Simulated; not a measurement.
# The band structure of MoS₂

A single layer of MoS₂ with a hexagonal cell, 3.1 Å from its lowest to its highest nuclei; a = 3.141 Å in the plane. The plot shows bands computed with PBEsol (a plane-wave cutoff of 420 eV and 10 × 10 × 1 k-points). Zero is the top of the valence band.

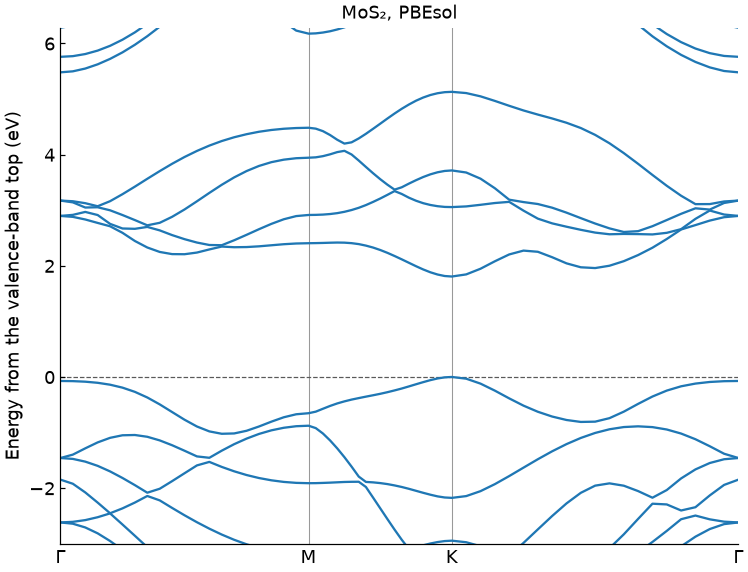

**Where on the path is the highest filled state?** At K.

**Where is the bottom of the conduction band?** At K.

**Is the gap on this path direct, and how large is it?** Direct, 1.81 eV.

PBEsol as a rule gives too small a gap, so the measured one is probably larger. Spin–orbit coupling isn't included.

Run time: 22 s on 4 threads of Arm Neoverse V2, shared host (SCF, optical response and bands, PBEsol, MoS2, 3 atoms, k-mesh 10×10×1, cutoff 420 eV, dense mesh 21×21×1).
